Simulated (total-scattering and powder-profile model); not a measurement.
# A simulated diffractometer scan of CdS

Greenockite (CdS) (space group P6₃mc, No. 186); a = 4.150 Å and c = 6.737 Å. The scan is simulated, not measured: kinematic lines for Cu Kα₁ and Kα₂ radiation, an instrument's peak width, crystallites of 25 nm and a microstrain of 0.02 %, a background and counting noise; each point is the mean of ten steps.

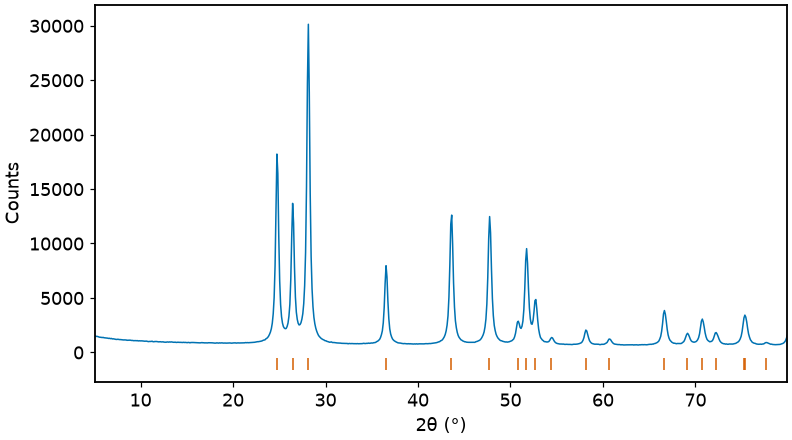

The ticks mark the lines that reach 0.4 % of the strongest. Of the 16 that reach 3 % of the strongest, 15 form maxima of their own and one merges with a neighbour. The highest peak, at 28.14°, is (101) with d = 3.171 Å. Kα₂ sets a second peak of half the height beside each line, 0.22° higher for (105) at 75.3°, where a line is 0.44° wide, so that the two merge.
